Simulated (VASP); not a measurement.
# NiSe seen along its three axes

Sederholmite (NiSe), hexagonal, space group P6₃/mmc (No. 194), a = 3.649 Å and c = 5.112 Å. Cell and atoms were relaxed with PBEsol in VASP.

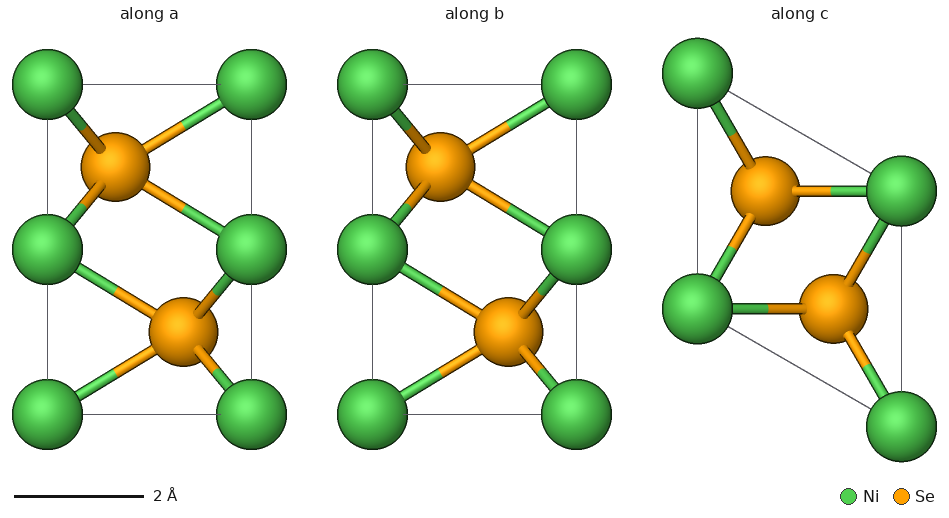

Down c the outline of the cell is a rhombus with angles of 60° and 120°, 3.65 Å on a side. The other two views show the cell's height c = 5.11 Å.

Atoms that lie behind one another merge in such a view: the 14 balls drawn show at 8 places down a, 8 places down b and 6 places down c.

Measured cost: 2.4 min on 8 MPI ranks of AMD EPYC 9R14 (Zen 4), shared host (VASP, cell relaxation, PBEsol, spin-polarised, NiSe, 4 atoms, k-mesh 12×12×6, cutoff 450 eV).
